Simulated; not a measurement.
# SiC: phonon dispersion

Moissanite 3C (SiC) in the cubic space group F4̄3m; a = 4.325 Å. The phonons were computed with LDA from force constants that density-functional perturbation theory gave on 4 × 4 × 4 wavevectors. Acoustic and optical branches have colours of their own.

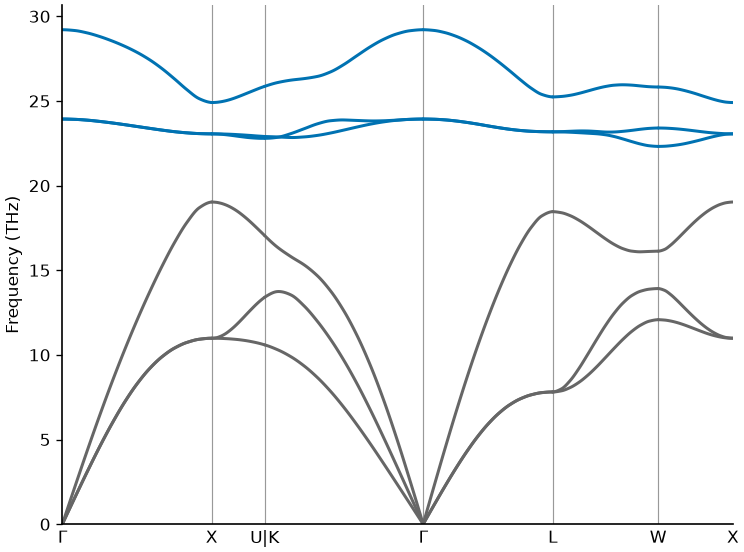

The primitive cell holds two atoms, which makes six branches: three acoustic ones and three optical ones. The highest frequency on these lines is 29.21 THz, at Γ. Between 19.03 and 22.32 THz there are no modes; this gap parts the acoustic from the optical branches on these lines. The slopes of the acoustic branches next to Γ give speeds of sound towards X of 8.1 km/s for the two transverse waves and 11.4 km/s for the longitudinal one. The zero-point energy comes to 111 meV per atom. The LO–TO splitting is included. It puts the highest mode at Γ, approached from X, at 29.21 THz; without it all modes there would lie at 23.93 THz or below.

Measured cost: 90 s on 8 threads of Intel Xeon at 2.70GHz, shared host (DFPT phonons, LDA, SiC, 2 atoms, k-mesh 12×12×12, cutoff 1115.7 eV, q-mesh 4×4×4).
